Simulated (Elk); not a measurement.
## AgCl (Chlorargyrite): optical spectra by all-electron TDDFT kernels and BSE

Can a cheap TDDFT kernel stand in for the Bethe-Salpeter equation in AgCl (Chlorargyrite)?

Main program and level: Elk 11.2.3 (patched build); PBE with a scissors shift, linear response and BSE, all-electron APW+lo.

The database entry behind the starting cell differs from later determinations by our own check (an axis about 1.4 % short against later determinations), so it need not match the best structure at ambient conditions.

### 1. Set-up

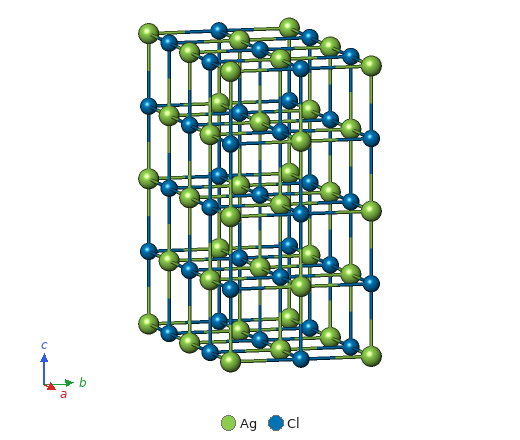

The starting structure, seen slightly off an axis (silver green, chlorine blue). 2×1×2 cells are drawn. This picture shows the conventional cell, with its axes. Some periodic images of atoms are drawn too.

The cell and positions come from the Crystallography Open Database and are kept as given unless a step says otherwise.

### 2. Ground state

Input file elk.in:

```
tasks
  0

xctype
  20

rgkmax
  8.5

gmaxvr
  18.0

lmaxapw
  10

lmaxo
  8

nxlo
  2

lorbcnd
  .true.

autolinengy
  .true.

tshift
  .false.

ngridk
  6 6 6

swidth
  0.0005

maxscl
  80

sppath
  './'

avec
  0.0000000000 5.1684009509 5.1684009509
  5.1684009509 0.0000000000 5.1684009509
  5.1684009509 5.1684009509 0.0000000000

atoms
  2
  'Ag.in'
  1
  0.0000000000 0.0000000000 0.0000000000
  'Cl.in'
  1
  0.5000000000 0.5000000000 0.5000000000
```

Launch:

```bash
> OMP_NUM_THREADS=4 elk > log
```

Numbers of over 12 decimals in the logs are rounded to 6 here.

What it wrote:

```text
┌─────────────────────────┐
│ Elk code version 11.2.3 │
└─────────────────────────┘

All units are atomic (Hartree, Bohr, etc.)

┌─────────────────────────────────────────────────┐
│ Ground-state run starting from atomic densities │
└─────────────────────────────────────────────────┘

Lattice vectors :
   0.000000000       5.168400951       5.168400951
   5.168400951       0.000000000       5.168400951
   5.168400951       5.168400951       0.000000000

Reciprocal lattice vectors :
 -0.6078461566      0.6078461566      0.6078461566
  0.6078461566     -0.6078461566      0.6078461566
  0.6078461566      0.6078461566     -0.6078461566

Unit cell volume      :    276.1204604
Brillouin zone volume :   0.8983405761

Muffin-tin inner radius fraction :   0.1000000000E-01

Nuclei treated as point charges

Species : 1 (Ag)
 parameters loaded from : Ag.in
 name : silver
 nuclear charge    :   -47.00000000
 electronic charge :    47.00000000
 atomic mass :    196631.6998
 muffin-tin radius :    2.600000000
 number of radial points in muffin-tin :   1193
 inner part over the whole radius :   0.9869554211E-02
 number on inner part of muffin-tin    :    849
 approximate nuclear radius :   0.8648227117E-04
 number of mesh points to nuclear radius :    425
 atomic positions (lattice), magnetic fields (Cartesian) :
  1 :   0.00000000  0.00000000  0.00000000    0.00000000  0.00000000  0.00000000

Species : 2 (Cl)
 parameters loaded from : Cl.in
 name : chlorine
 nuclear charge    :   -17.00000000
 electronic charge :    17.00000000
 atomic mass :    64626.86550
 muffin-tin radius :    2.200000000
 number of radial points in muffin-tin :    793
 inner part over the whole radius :   0.9992010025E-02
 number on inner part of muffin-tin    :    555
 approximate nuclear radius :   0.6305718926E-04
 number of mesh points to nuclear radius :    253
 atomic positions (lattice), magnetic fields (Cartesian) :
  1 :   0.50000000  0.50000000  0.50000000    0.00000000  0.00000000  0.00000000

Total number of atoms per unit cell :    2
Total muffin-tin volume :    118.2244147
 ratio of muffin-tin to unit cell volume :   0.4281624570

Spin treatment :
 spin-unpolarised

Number of Bravais lattice symmetries :   48
Number of crystal symmetries         :   48
Crystal has inversion symmetry
Real symmetric eigensolver will be used

k-point grid :      6     6     6
k-point offset :    0.000000000       0.000000000       0.000000000
k-point set is reduced with full crystal symmetry group
Total number of k-points :       16

Muffin-tin radius times maximum |G+k| :    8.500000000
 using average radius
Maximum |G+k| for APW functions       :    3.541666667
Maximum (1/2)|G+k|²                   :    6.271701389
Maximum |G| for potential and density :    18.00000000
Constant for pseudocharge density :   12
 order of it for each species :   19  19
[...]
│ Loop number : 1 │
└─────────────────┘

Energies :
 Fermi                       :     0.15799349546863E-01
 sum of occupied eigenvalues :     -3453.2928159957
 electron kinetic            :      6026.4857587208
 core electron kinetic       :      5812.1310856477
 Coulomb                     :     -11628.107596909
 Coulomb potential           :     -9242.8820176135
 nuclear-nuclear             :     -638.22344359813
 electron-nuclear            :     -12751.200779844
 Hartree                     :      1761.3166265337
 Madelung                    :     -7006.6665881020
 xc potential                :     -236.89655710299
 exchange                    :     -174.49124962367
 correlation                 :     -3.182603
 electron entropic           :    -0.10885498605984E-11
 total energy                :     -5779.2956903480

Difference between fixed linearisation and Fermi energies (dlefe) :  -0.1095925976

Density of states at Fermi energy :   0.1999165476E-06
 (states/Hartree/unit cell)

Estimated indirect band gap :   0.2438476665E-01
 from k-point 4 to k-point 1
Estimated direct band gap   :   0.1042955323
 at k-point 1

Charges :
 core                        :    38.00000000
 valence                     :    26.00000000
 interstitial                :    2.561878219
 muffin-tins (core leakage)
  species : 1 (Ag)
   atom 1                    :    45.69413581     ( -0.3322491047E-06)
  species : 2 (Cl)
   atom 1                    :    15.74398598     (  0.1482131274E-04)
 total in muffin-tins        :    61.43812178
 total calculated charge     :    63.99989372
 total charge                :    64.00000000
 error                       :   0.1062823071E-03

[... loops left out ...]

┌──────────────────┐
│ Loop number : 16 │
└──────────────────┘

Energies :
 Fermi                       :     0.148239
 sum of occupied eigenvalues :     -3444.7754970523
 electron kinetic            :      6027.2541511858
 core electron kinetic       :      5811.6333671901
 Coulomb                     :     -11628.365135540
 Coulomb potential           :     -9240.5023941725
 nuclear-nuclear             :     -638.22344359813
 electron-nuclear            :     -12753.912648579
 Hartree                     :      1763.7709566380
 Madelung                    :     -7008.1139384533
 xc potential                :     -231.52725406554
 exchange                    :     -174.54316339187
 correlation                 :     -3.184176
 electron entropic           :    -0.10799143158311E-11
 total energy                :     -5778.8383238919

Difference between fixed linearisation and Fermi energies (dlefe) :  -0.1104752253

Density of states at Fermi energy :   0.1998980413E-06
 (states/Hartree/unit cell)

Estimated indirect band gap :   0.3310548962E-01
 from k-point 4 to k-point 1
Estimated direct band gap   :   0.1248416158
 at k-point 1

Charges :
 core                        :    38.00000000
 valence                     :    26.00000000
 interstitial                :    2.528831362
 muffin-tins (core leakage)
  species : 1 (Ag)
   atom 1                    :    45.81520925     ( -0.3322563238E-06)
  species : 2 (Cl)
   atom 1                    :    15.65595939     (  0.1505311389E-04)
 total in muffin-tins        :    61.47116864
 total calculated charge     :    63.99989675
 total charge                :    64.00000000
 error                       :   0.1032472827E-03

┌──────────────────────────────┐
│ Self-consistent loop stopped │
└──────────────────────────────┘

Wrote STATE.OUT
```

The job ended after 10 s (4 threads of Arm Neoverse V1, shared host; peak memory 0.15 GiB).

Gap 0.90 eV, least direct gap 3.40 eV on this mesh.

### 3. TB09 potential

The TB09 potential is fitted to give wider gaps than a GGA at the cost of a density functional; the difference of the two least direct gaps sets the scissors shift.

elk.in: that of step 2 with these lines changed.

```diff
@@ -4,3 +4,3 @@
 xctype
-  20
+  100 208 12
 
@@ -18,9 +18,3 @@
 
-nxlo
-  2
-
 lorbcnd
-  .true.
-
-autolinengy
   .true.
@@ -37,3 +31,12 @@
 maxscl
-  80
+  35
+
+mixtype
+  3
+
+epspot
+  1.e-5
+
+epsengy
+  1.0
```

Launch:

```bash
> OMP_NUM_THREADS=4 elk > log
```

What it wrote:

```text
┌─────────────────────────┐
│ Elk code version 11.2.3 │
└─────────────────────────┘

All units are atomic (Hartree, Bohr, etc.)

┌─────────────────────────────────────────────────┐
│ Ground-state run starting from atomic densities │
└─────────────────────────────────────────────────┘

Lattice vectors :
   0.000000000       5.168400951       5.168400951
   5.168400951       0.000000000       5.168400951
   5.168400951       5.168400951       0.000000000

Reciprocal lattice vectors :
 -0.6078461566      0.6078461566      0.6078461566
[...]
valence                     :    26.00000000
 interstitial                :    2.303016821
 muffin-tins (core leakage)
  species : 1 (Ag)
   atom 1                    :    45.80729329     ( -0.3323282236E-06)
  species : 2 (Cl)
   atom 1                    :    15.88968989     (  0.1425110333E-04)
 total in muffin-tins        :    61.69698318
 total calculated charge     :    63.99988113
 total charge                :    64.00000000
 error                       :   0.1188740679E-03

Tran-Blaha '09 constant c :    1.349744017

┌──────────────────────────────┐
│ Self-consistent loop stopped │
└──────────────────────────────┘

Wrote STATE.OUT
[key lines of the parts left out:]
total energy                :     -5600.5951792226
```

Elapsed: 43 s, on 4 threads; peak memory 0.19 GiB.

Gap 2.95 eV, least direct gap 4.95 eV on this mesh. The potential's own target was not met, but the gap had settled. The shift taken is 1.554 eV.

### 4. Shifted mesh for spectra

Spectra converge faster on a mesh shifted off the symmetry points, so the states are solved again there.

elk.in: that of step 3 with these lines changed.

```diff
@@ -4,3 +4,3 @@
 xctype
-  100 208 12
+  20
 
@@ -18,3 +18,9 @@
 
+nxlo
+  2
+
 lorbcnd
+  .true.
+
+autolinengy
   .true.
@@ -25,3 +31,3 @@
 ngridk
-  6 6 6
+  4 4 4
 
@@ -31,12 +37,9 @@
 maxscl
-  35
+  80
 
-mixtype
-  3
+vkloff
+  0.05 0.15 0.25
 
-epspot
-  1.e-5
-
-epsengy
-  1.0
+nempty
+  10
```

Launch:

```bash
> OMP_NUM_THREADS=4 elk > log
```

What it wrote:

```text
┌─────────────────────────┐
│ Elk code version 11.2.3 │
└─────────────────────────┘

All units are atomic (Hartree, Bohr, etc.)

┌─────────────────────────────────────────────────┐
│ Ground-state run starting from atomic densities │
└─────────────────────────────────────────────────┘

Lattice vectors :
   0.000000000       5.168400951       5.168400951
   5.168400951       0.000000000       5.168400951
   5.168400951       5.168400951       0.000000000

Reciprocal lattice vectors :
 -0.6078461566      0.6078461566      0.6078461566
[...]
Charges :
 core                        :    38.00000000
 valence                     :    26.00000000
 interstitial                :    2.527523200
 muffin-tins (core leakage)
  species : 1 (Ag)
   atom 1                    :    45.81501057     ( -0.3322554214E-06)
  species : 2 (Cl)
   atom 1                    :    15.65746623     (  0.1505661193E-04)
 total in muffin-tins        :    61.47247680
 total calculated charge     :    63.99989815
 total charge                :    64.00000000
 error                       :   0.1018488874E-03

┌──────────────────────────────┐
│ Self-consistent loop stopped │
└──────────────────────────────┘

Wrote STATE.OUT
[key lines of the parts left out:]
total energy                :     -5778.8380503432
```

Run time: 24 s. Hardware: 4 threads; peak memory 0.17 GiB.

Gap 1.08 eV, least direct gap 3.16 eV on this mesh.

### 5. Independent particles

The simplest spectrum: a sum over transitions, no local fields.

elk.in: that of step 4 with these lines changed.

```diff
@@ -1,3 +1,4 @@
 tasks
-  0
+  120
+  121
 
@@ -33,8 +34,2 @@
 
-swidth
-  0.0005
-
-maxscl
-  80
-
 vkloff
@@ -44,2 +39,20 @@
   10
+
+swidth
+  0.00551
+
+scissor
+  0.05712
+
+gmaxrf
+  2.5
+
+wplot
+  279 100 0
+  0.0 0.5127
+
+optcomp
+  1 1
+  2 2
+  3 3
```

Launch:

```bash
> OMP_NUM_THREADS=4 elk > log
```

What it wrote:

```text
┌─────────────────────────────────┐
│ Elk code version 11.2.3 started │
└─────────────────────────────────┘

Info(readinput): the functional depends on the density's gradient
 muffin-tin radial points multiplied by    2.00000
 (not where nrmtscf is given)

┌────────────────────┐
│ Current task : 120 │
└────────────────────┘

Info(genpmat): 1 of 64 k-points
Info(genpmat): 2 of 64 k-points
[... further progress lines ...]

Info(writepmat):
 momentum matrix elements written to file PMAT.OUT

┌────────────────────┐
│ Current task : 121 │
└────────────────────┘
Info(dielectric): 2 of 64 k-points
Info(dielectric): 1 of 64 k-points
[... further progress lines ...]

Info(dielectric):
 dielectric tensor written to EPSILON_ij.OUT
 optical conductivity written to SIGMA_ij.OUT
 for components
  i = 1, j = 1
  i = 2, j = 2
  i = 3, j = 3

┌──────────────────┐
│ Elk code stopped │
└──────────────────┘
```

Run time: 2 s. Hardware: 4 threads; peak memory 0.12 GiB.

ε(0) = 4.73, tallest peak 8.40 at 6.65 eV.

### 6. RPA with local fields

Local fields come in through the Hartree kernel.

elk.in: that of step 5 with these lines changed.

```diff
@@ -1,4 +1,3 @@
 tasks
-  120
-  121
+  320
 
@@ -47,3 +46,3 @@
 gmaxrf
-  2.5
+  1.5
 
@@ -57,2 +56,5 @@
   3 3
+
+fxctype
+  1
```

Launch:

```bash
> OMP_NUM_THREADS=4 elk > log
```

What it wrote:

```text
┌─────────────────────────────────┐
│ Elk code version 11.2.3 started │
└─────────────────────────────────┘

Info(readinput): the functional depends on the density's gradient
 muffin-tin radial points multiplied by    2.00000
 (not where nrmtscf is given)

┌────────────────────┐
│ Current task : 320 │
└────────────────────┘
Info(tddftlr): 1 of 64 k-points
Info(tddftlr): 2 of 64 k-points
[... further progress lines ...]

Info(tddftlr):
 Dielectric tensor written to EPSILON_TDDFT_ij.OUT
 Inverse written to EPSINV_TDDFT_ij.OUT
 Macroscopic part written to EPSM_TDDFT_ij.OUT
 for components
  i = 1, j = 1
  i = 2, j = 2
  i = 3, j = 3

 Faraday angle parameters Δδ and Δβ written to FARADAY.OUT
 MOKE Kerr angle written to KERR_TDDFT.OUT
 Magnetic linear dichroism (MLD) spectrum written to MLD.OUT

 Note that the q-vector is zero and therefore the head of the
 tensor is a 3 × 3 matrix and the wings are 3 × ngrf matrices

┌──────────────────┐
│ Elk code stopped │
└──────────────────┘
```

Run time: 5.5 s. Hardware: 4 threads; peak memory 0.12 GiB.

ε(0) = 4.44, tallest peak 8.01 at 6.65 eV.

### 7. Bootstrap kernel

The bootstrap kernel is long-ranged and tied to the screening, and can bind an exciton.

elk.in: that of step 6 with these lines changed.

```diff
@@ -58,3 +58,3 @@
 fxctype
-  1
+  210
```

Launch:

```bash
> OMP_NUM_THREADS=4 elk > log
```

What it wrote:

```text
┌─────────────────────────────────┐
│ Elk code version 11.2.3 started │
└─────────────────────────────────┘

Info(readinput): the functional depends on the density's gradient
 muffin-tin radial points multiplied by    2.00000
 (not where nrmtscf is given)

┌────────────────────┐
│ Current task : 320 │
└────────────────────┘
Info(tddftlr): 1 of 64 k-points
Info(tddftlr): 2 of 64 k-points
[... further progress lines ...]
Info(tddftlr): done 10 bootstrap iterations
 head of matrix v⁻¹⸍² f_xc v⁻¹⸍² :   0.1767475450
  multiplied by -4π gives α :   -2.221075155

Info(tddftlr):
 Dielectric tensor written to EPSILON_TDDFT_ij.OUT
 Inverse written to EPSINV_TDDFT_ij.OUT
 Macroscopic part written to EPSM_TDDFT_ij.OUT
 for components
  i = 1, j = 1
  i = 2, j = 2
  i = 3, j = 3

 Faraday angle parameters Δδ and Δβ written to FARADAY.OUT
 MOKE Kerr angle written to KERR_TDDFT.OUT
 Magnetic linear dichroism (MLD) spectrum written to MLD.OUT

 Note that the q-vector is zero and therefore the head of the
 tensor is a 3 × 3 matrix and the wings are 3 × ngrf matrices

┌──────────────────┐
│ Elk code stopped │
└──────────────────┘
```

Elapsed: 5.6 s, on 4 threads; peak memory 0.12 GiB.

ε(0) = 5.13, tallest peak 10.2 at 6.35 eV.

### 8. Adiabatic LDA kernel

A local kernel lacks the 1/q² term that binds excitons in a solid.

elk.in: that of step 7 with these lines changed.

```diff
@@ -58,3 +58,3 @@
 fxctype
-  210
+  3
```

Launch:

```bash
> OMP_NUM_THREADS=4 elk > log
```

What it wrote:

```text
┌─────────────────────────────────┐
│ Elk code version 11.2.3 started │
└─────────────────────────────────┘

Info(readinput): the functional depends on the density's gradient
 muffin-tin radial points multiplied by    2.00000
 (not where nrmtscf is given)

┌────────────────────┐
│ Current task : 320 │
└────────────────────┘
Info(tddftlr): 1 of 64 k-points
Info(tddftlr): 2 of 64 k-points
[... further progress lines ...]

Info(tddftlr):
 Dielectric tensor written to EPSILON_TDDFT_ij.OUT
 Inverse written to EPSINV_TDDFT_ij.OUT
 Macroscopic part written to EPSM_TDDFT_ij.OUT
 for components
  i = 1, j = 1
  i = 2, j = 2
  i = 3, j = 3

 Faraday angle parameters Δδ and Δβ written to FARADAY.OUT
 MOKE Kerr angle written to KERR_TDDFT.OUT
 Magnetic linear dichroism (MLD) spectrum written to MLD.OUT

 Note that the q-vector is zero and therefore the head of the
 tensor is a 3 × 3 matrix and the wings are 3 × ngrf matrices

┌──────────────────┐
│ Elk code stopped │
└──────────────────┘
```

Elapsed: 7.1 s, on 4 threads; peak memory 0.12 GiB; 22 s of CPU time.

ε(0) = 4.55, tallest peak 8.06 at 6.65 eV.

### 9. Inverse dielectric matrix

The static inverse dielectric matrix screens the electron-hole attraction in the next steps.

elk.in: that of step 8 with these lines changed.

```diff
@@ -1,3 +1,3 @@
 tasks
-  320
+  180
 
@@ -46,3 +46,3 @@
 gmaxrf
-  1.5
+  2.5
 
@@ -56,5 +56,2 @@
   3 3
-
-fxctype
-  3
```

Launch:

```bash
> OMP_NUM_THREADS=4 elk > log
```

What it wrote:

```text
┌─────────────────────────────────┐
│ Elk code version 11.2.3 started │
└─────────────────────────────────┘

Info(readinput): the functional depends on the density's gradient
 muffin-tin radial points multiplied by    2.00000
 (not where nrmtscf is given)

┌────────────────────┐
│ Current task : 180 │
└────────────────────┘

Info(epsinv): 1 of 8 q-points
Info(epsinv): 2 of 8 q-points
[... further progress lines ...]

Info(writeepsinv):
 inverse RPA dielectric function, ϵ⁻¹(G,G',q,w), written to EPSINV.OUT

┌──────────────────┐
│ Elk code stopped │
└──────────────────┘
```

The job ended after 68 s (4 threads; peak memory 0.13 GiB; 4.4 min of CPU time).

### 10. BSE

Light makes an electron and a hole together. The Bethe-Salpeter equation adds their screened attraction and their exchange, in a window of bands around the gap.

elk.in: that of step 9 with these lines changed.

```diff
@@ -1,3 +1,5 @@
 tasks
-  180
+  185
+  186
+  187
 
@@ -57,2 +59,8 @@
 
+nvbse
+  3
+
+ncbse
+  3
+
 sppath
```

Launch:

```bash
> OMP_NUM_THREADS=4 elk > log
```

What it wrote:

```text
┌─────────────────────────────────┐
│ Elk code version 11.2.3 started │
└─────────────────────────────────┘

Info(readinput): the functional depends on the density's gradient
 muffin-tin radial points multiplied by    2.00000
 (not where nrmtscf is given)

┌────────────────────┐
│ Current task : 185 │
└────────────────────┘

Info(writehmlbse): setting up BSE Hamiltonian matrix
Info(hmlxbse): 1 of 64 k-points
Info(hmlxbse): 2 of 64 k-points
[... further progress lines ...]

Info(writehmlbse): BSE Hamiltonian matrix written to HMLBSE.OUT

┌────────────────────┐
│ Current task : 186 │
└────────────────────┘
Info(writeevbse): diagonalising the BSE Hamiltonian matrix

Info(writeevbse):
 BSE eigenvectors and eigenvalues written to EVBSE.OUT
 BSE eigenvalues written to EIGVAL_BSE.OUT

┌────────────────────┐
│ Current task : 187 │
└────────────────────┘

Info(dielectric_bse):
 dielectric tensor written to EPSILON_BSE_ij.OUT
 for components
  i = 1, j = 1
  i = 2, j = 2
  i = 3, j = 3

┌──────────────────┐
│ Elk code stopped │
└──────────────────┘
```

Run time: 42 s. Hardware: 4 threads; peak memory 0.14 GiB; 3 min of CPU time.

ε(0) = 3.42, tallest peak 9.09 at 5.85 eV; lowest state 4.110 eV.

The ε₂, BSE has structure finer than the step of the table below, so its rows give means over 0.5 eV, whole bins alone (the curve runs from 0 to 13.9 eV). Peaks (eV: height): 4.75: 7.30, 5.85: 9.09, 8.60: 2.21.

Broadening 0.15 eV; scissors 1.55 eV from TB09; shifted mesh; transition window only; mean of xx, yy and zz. Limits: finite bands, cutoff and mesh; coarse k mesh; exciton not shown settled in the k mesh. The ε₂, BSE by photon energy; means over each step:

```csv
photon energy (eV),"ε₂, BSE"
0.5,0.0125
1.0,0.0266
1.5,0.0444
2.0,0.0699
2.5,0.111
3.0,0.193
3.5,0.428
4.0,2.04
4.5,6.11
5.0,6.17
5.5,4.56
6.0,7.27
6.5,3.08
7.0,2.58
7.5,1.56
8.0,0.976
8.5,1.67
9.0,1.51
9.5,1.35
10.0,1.50
10.5,1.34
11.0,0.599
11.5,0.410
12.0,0.175
12.5,0.0648
13.0,0.0476
13.5,0.0942
```

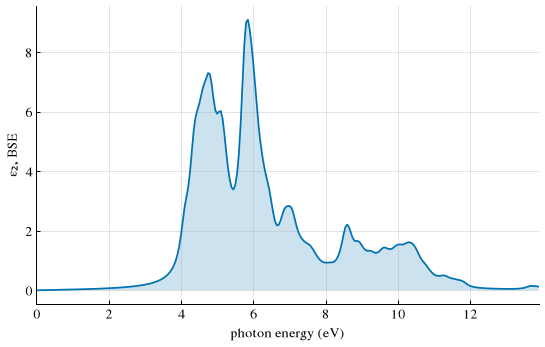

ε₂, BSE against photon energy.

(Continued in part 2 of 2.)

[Paths, hosts, dates, memory and timing lines, banners, echoed tables and standing remarks are left out of the program output.]

[Logs are printed without paths, hosts, clocks, repeated set-up lines and the standing remarks that a program may print on its own settings, such as how far it seeks lower states.]

[Runs of the session that timed out or met a known fault of the program may be left out.]

[Hosts, paths, dates, database ids (printed as entryN), source tags and the programs' standing remarks are cut or masked in the printed files.]
